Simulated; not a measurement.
# CrCl+ (septet): one geometry, many settings

What do other methods and options give for CrCl+ (septet) at this geometry, and how long do they take?

Method: the settings change from run to run; program: unnamed code, Gaussian basis.

23 further runs of the same task are left out: 9 for a known fault of the program, 6 that didn't finish, 8 set aside as unsound or not needed.

## Step 1: What is computed

The geometry is a PBE0/def2-TZVP stationary point (not a proven minimum) of the parent state, kept for this charge and spin.

2 atoms, charge 1, spin multiplicity 7.

Atoms are counted from 1 here; the program's logs count them from 0.

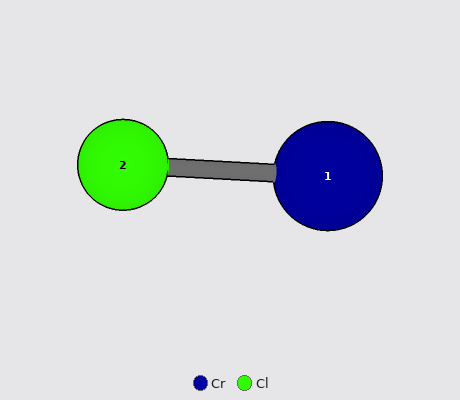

The geometry (chromium blue, chlorine green); atoms are numbered from 1 in the order of the file.

## Step 2: CASSCF(8,8)/def2-SVP

Contents of in.yaml:

```yaml
crystal:
  periodic: [false, false, false]
  atoms:
    - {symbol: Cr, position_ang: [0.000000, 0.000000, 0.000000]}
    - {symbol: Cl, position_ang: [0.000000, 0.000000, 2.201800]}
basis:
  gaussian: {orbitals: def2-SVP}
total_charge: 1
magnetization: {spin_polarized: false, initial_magnetization: 6}
correlation: {active_space: {window: {electrons: 8, orbitals: 8}}}
scf: {lower_state_search: off}
```

Run with:

```
$ dft run in.yaml --threads 1 --pin off --events-out ev --progress --plain --max-ram 2393MiB
```

Output:

```text
Functional definition: HF
  name "HF"
  cite "Fock, Z. Phys. 61, 126 (1930) doi:10.1007/BF01340294"
  parent pbe
  exchange = exact_x
  correlation = 0
these checks for a lower state are left out or cut short: stability, starts, cluster_reference, orbital_swaps, neighbouring_geometries, increment
517 factors; integrals over basis functions are off by at most 5.1e-4 eV
mean field evaluation 1: about -40876.7234 eV, gradient 2.4e1 eV
mean field evaluation 2: about -40876.8067 eV, gradient 2.4e1 eV
mean field evaluation 4: about -40878.7454 eV, gradient 9.5e0 eV
mean field evaluation 8: about -40879.1020 eV, gradient 1.2e0 eV
mean field evaluation 16: about -40879.1261 eV, gradient 2.2e-5 eV
mean field -40879.12613123 eV, -1502.2801764559 hartree, gradient 2.2e-6 eV, S^2 12.000000; 0 other end points of the search recorded, 0 dependent functions left out
reference -40879.12613123 eV, -1502.2801764559 hartree; 23, 17 occupied and 26, 32 virtual orbitals, 517 factors
state -40879.43385016 eV, -1502.2914849180 hartree
Total energy: -40879.43385016 eV, -1502.2914849180 hartree
Checks for a lower state left out: stability, starts, cluster_reference, orbital_swaps, neighbouring_geometries, increment
```

Run time: 2 s. Hardware: 1 thread of Arm Neoverse V2, shared host.

From the report: 64 determinants; active occupations 1.99, 1.00, 1.00, 1.00, 1.00, 1.00, 1.00, 0.01.

## Step 3: BCCD on UHF/def2-SVP

Contents of in.yaml:

```yaml
crystal:
  periodic: [false, false, false]
  atoms:
    - {symbol: Cr, position_ang: [0.000000, 0.000000, 0.000000]}
    - {symbol: Cl, position_ang: [0.000000, 0.000000, 2.201800]}
basis:
  gaussian: {orbitals: def2-SVP}
total_charge: 1
magnetization: {spin_polarized: true, initial_magnetization: 6}
correlation: {method: bccd, electrons: outside_noble_gas}
output: {forces: true}
```

The command is unchanged.

Output, shortened:

```text
Functional definition: HF
  name "HF"
  cite "Fock, Z. Phys. 61, 126 (1930) doi:10.1007/BF01340294"
  parent pbe
[...]
517 factors; integrals over basis functions are off by at most 5.1e-4 eV
[...]
mean field -40879.25619850 eV, -1502.2849563398 hartree, gradient 2.7e-6 eV, S^2 12.008824; 17 other end points of the search recorded, 0 dependent functions left out
determinant -40879.25619850 eV, -1502.2849563398 hartree, with singles and doubles -40884.41938322 eV, -1502.4746998785 hartree
determinant -40878.58077502 eV, -1502.2601349848 hartree, with singles and doubles -40883.69775766 eV, -1502.4481806282 hartree
determinant -40877.38663153 eV, -1502.2162510209 hartree, with singles and doubles -40881.93909981 eV, -1502.3835511443 hartree
determinant -40877.30220104 eV, -1502.2131482576 hartree, with singles and doubles -40881.84715200 eV, -1502.3801721246 hartree
[...]
determinant -40876.32314098 eV, -1502.1771684640 hartree, with singles and doubles -40880.84699352 eV, -1502.3434169787 hartree
determinant -40876.32173929 eV, -1502.1771169530 hartree, with singles and doubles -40881.02482160 eV, -1502.3499520399 hartree
14 core orbitals not correlated: weight in the atoms' cores, before any rotation towards them, 0.999 or more for the frozen orbitals, at most 0.001 for the correlated occupied ones
reference -40879.25619850 eV, -1502.2849563398 hartree; 9, 3 occupied and 26, 32 virtual orbitals, 517 factors
second order -4.54768852 eV of doubles, -0.00000000 eV of singles
cycle   1  -5.15525835 eV  change    7.9e-3 eV  update   6.2e-3
[...]
cycle  13  -5.15228805 eV  change   -7.0e-8 eV  update   2.0e-7
[...]
Total energy: -40884.40848655 eV, -1502.4742994334 hartree
Atom 0 at     0.000000     0.000000     0.000000 Å, force    -0.000000    -0.000000    -3.760400 eV/Å
Atom 1 at     0.000000     0.000000     2.201800 Å, force     0.000000     0.000000     3.760400 eV/Å
Dipole moment:     0.000000     0.000000    -0.580741 e Å
```

Wall time 15 s (1 thread of Arm Neoverse V2, shared host).

From the report: ⟨S²⟩ of the determinant 12.009 (pure septet: 12.00); correlation -5.1523 eV; largest double amplitude 0.04.

## Step 4: NEVPT4(SD)(8,8)/STO-3G

Contents of in.yaml:

```yaml
crystal:
  periodic: [false, false, false]
  atoms:
    - {symbol: Cr, position_ang: [0.000000, 0.000000, 0.000000]}
    - {symbol: Cl, position_ang: [0.000000, 0.000000, 2.201800]}
basis:
  gaussian: {orbitals: STO-3G}
total_charge: 1
magnetization: {spin_polarized: false, initial_magnetization: 6}
hamiltonian: {pseudopotentials: {relativity: none}}
correlation: {method: fic_nevpt4_sd, electrons: all, active_space: {window: {electrons: 8, orbitals: 8}, states: [{multiplicity: 7, weights: [1, 0.5, 1]}]}}
scf: {lower_state_search: full}
```

Launched as before.

Output, shortened:

```text
Functional definition: HF
  name "HF"
  cite "Fock, Z. Phys. 61, 126 (1930) doi:10.1007/BF01340294"
  parent pbe
[...]
522 factors; integrals over basis functions are off by at most 7.2e-8 eV
[...]
mean field -40456.15034502 eV, -1486.7361030159 hartree, gradient 2.4e-6 eV, S^2 12.000000; 24 other end points of the search recorded, 0 dependent functions left out
reference -40456.15034502 eV, -1486.7361030159 hartree; 23, 17 occupied and 4, 10 virtual orbitals, 522 factors
state -40456.14936131 eV, -1486.7360668651 hartree
state -40456.13901413 eV, -1486.7356866135 hartree
state -40456.01423441 eV, -1486.7311010432 hartree
state -40456.14936131 eV, -1486.7360668651 hartree; corrected -40457.91759855 eV, -1486.8010483851 hartree
state -40456.13901413 eV, -1486.7356866135 hartree; corrected -40457.91324633 eV, -1486.8008884440 hartree
state -40456.01423441 eV, -1486.7311010432 hartree; corrected -40457.82679716 eV, -1486.7977114955 hartree
state -40456.14097632 eV, -1486.7357587223 hartree
state -40455.99099480 eV, -1486.7302470034 hartree
state -40455.97204590 eV, -1486.7295506439 hartree
state -40456.14097632 eV, -1486.7357587223 hartree; corrected -40457.91722491 eV, -1486.8010346541 hartree
state -40455.99099480 eV, -1486.7302470034 hartree; corrected -40457.81170986 eV, -1486.7971570476 hartree
state -40455.97204590 eV, -1486.7295506439 hartree; corrected -40457.78985090 eV, -1486.7963537458 hartree
state -40456.14936131 eV, -1486.7360668651 hartree; corrected -40457.91759855 eV, -1486.8010483851 hartree
state -40456.13901413 eV, -1486.7356866135 hartree; corrected -40457.91324633 eV, -1486.8008884440 hartree
state -40456.01423441 eV, -1486.7311010432 hartree; corrected -40457.82679716 eV, -1486.7977114955 hartree
Total energy: -40457.88040755 eV, -1486.7996816410 hartree
```

Wall time 10 s (1 thread of Arm Neoverse V2, shared host); peak memory 0.31 GiB.

From the report: 32 determinants; active occupations (of the averaged states) 1.76, 1.24, 1.00, 1.00, 1.00, 0.96, 0.64, 0.40.

## Step 5: HF/def2-SVP

Contents of in.yaml:

```yaml
crystal:
  periodic: [false, false, false]
  atoms:
    - {symbol: Cr, position_ang: [0.000000, 0.000000, 0.000000]}
    - {symbol: Cl, position_ang: [0.000000, 0.000000, 2.201800]}
basis:
  gaussian: {orbitals: def2-SVP}
total_charge: 1
magnetization: {spin_polarized: false, initial_magnetization: 6}
hamiltonian: {xc: hf}
output: {orbitals: {seedname: orbitals}}
```

Launched as before.

Output, shortened:

```text
Functional definition: HF
  name "HF"
  cite "Fock, Z. Phys. 61, 126 (1930) doi:10.1007/BF01340294"
  parent pbe
[...]
517 factors; integrals over basis functions are off by at most 5.1e-4 eV
[...]
mean field -40879.12613123 eV, -1502.2801764559 hartree, gradient 3.2e-5 eV, S^2 12.000000; 3 other end points of the search recorded, 0 dependent functions left out
reference -40879.12613123 eV, -1502.2801764559 hartree; 23, 17 occupied and 26, 32 virtual orbitals, 517 factors
Total energy: -40879.12613123 eV, -1502.2801764559 hartree
```

Wall time 1.5 s (1 thread of Arm Neoverse V2, shared host).

## Step 6: CCSD on ROHF/def2-SVPD

Contents of in.yaml:

```yaml
crystal:
  periodic: [false, false, false]
  atoms:
    - {symbol: Cr, position_ang: [0.000000, 0.000000, 0.000000]}
    - {symbol: Cl, position_ang: [0.000000, 0.000000, 2.201800]}
basis:
  gaussian: {orbitals: def2-SVPD}
total_charge: 1
magnetization: {spin_polarized: false, initial_magnetization: 6}
correlation: {method: ccsd, electrons: outside_noble_gas, diis_vectors: 2}
```

Same command.

Output, shortened:

```text
Functional definition: HF
  name "HF"
  cite "Fock, Z. Phys. 61, 126 (1930) doi:10.1007/BF01340294"
  parent pbe
[...]
622 factors; integrals over basis functions are off by at most 6.3e-4 eV
[...]
mean field -40879.25121944 eV, -1502.2847733627 hartree, gradient 8.1e-6 eV, S^2 12.000000; 22 other end points of the search recorded, 0 dependent functions left out
[...]
determinant -40879.25121944 eV, -1502.2847733627 hartree, with singles and doubles -40884.77638980 eV, -1502.4878196284 hartree
determinant -40878.56163052 eV, -1502.2594314375 hartree, with singles and doubles -40884.06319092 eV, -1502.4616100531 hartree
determinant -40877.40249763 eV, -1502.2168340893 hartree, with singles and doubles -40882.31056473 eV, -1502.3972022285 hartree
determinant -40877.32378278 eV, -1502.2139413719 hartree, with singles and doubles -40882.22131478 eV, -1502.3939223533 hartree
[...]
determinant -40876.32006896 eV, -1502.1770555694 hartree, with singles and doubles -40881.25222899 eV, -1502.3583091075 hartree
determinant -40876.31528722 eV, -1502.1768798438 hartree, with singles and doubles -40881.38941891 eV, -1502.3633507440 hartree
determinant -40876.30209261 eV, -1502.1763949508 hartree, with singles and doubles -40881.21151450 eV, -1502.3568128774 hartree
determinant -40876.27307913 eV, -1502.1753287251 hartree, with singles and doubles -40881.26439752 eV, -1502.3587562927 hartree
14 core orbitals not correlated: weight in the atoms' cores, before any rotation towards them, 0.999 or more for the frozen orbitals, at most 0.001 for the correlated occupied ones
reference -40879.25121944 eV, -1502.2847733627 hartree; 9, 3 occupied and 38, 44 virtual orbitals, 622 factors
second order -4.83550416 eV of doubles, -0.08959648 eV of singles
cycle   1  -5.52680233 eV  change   -1.3e-1 eV  update   1.9e-2
[...]
cycle  12  -5.54076968 eV  change    2.7e-6 eV  update   1.0e-5
Total energy: -40884.79198912 eV, -1502.4883928929 hartree
```

It took 23 s on 1 thread of Arm Neoverse V2, shared host.

From the report: correlation -5.5408 eV; T1 0.021; largest double amplitude 0.04.

## Step 7: The runs in one table

Where basis and cores are those of an earlier UCCSDT(Q)/def2-SVP run (-40884.5247 eV), and the state is the same kind, the miss against it is given.

| level | correlated | functions | energy (eV) | from UCCSDT(Q) (meV) | time |
| --- | --- | --- | --- | --- | --- |
| CASSCF(8,8)/def2-SVP |  | 49 | -40879.4339 | 5090.8 | 2 s |
| BCCD on UHF/def2-SVP | outside noble gas | 49 | -40884.4085 | 116.2 | 15 s |
| NEVPT4(SD)(8,8)/STO-3G (mean of several states) | all | 27 | -40457.8804 |  | 10 s |
| HF/def2-SVP |  | 49 | -40879.1261 | 5398.5 | 1.5 s |
| CCSD on ROHF/def2-SVPD | outside noble gas | 61 | -40884.7920 |  | 23 s |

## Step 8: Outcome

| quantity | value |
| --- | --- |
| runs | 5 |
| quickest | HF/def2-SVP, 1.5 s |
| slowest | CCSD on ROHF/def2-SVPD, 23 s |

Total energies in different bases, with other cores or another treatment of relativity can't be set against each other. CCSD on ROHF/def2-SVPD took 15 times as long as HF/def2-SVP; the jobs differ in more than the method. Hartree-Fock, CASSCF and CASCI lack dynamic correlation by design.
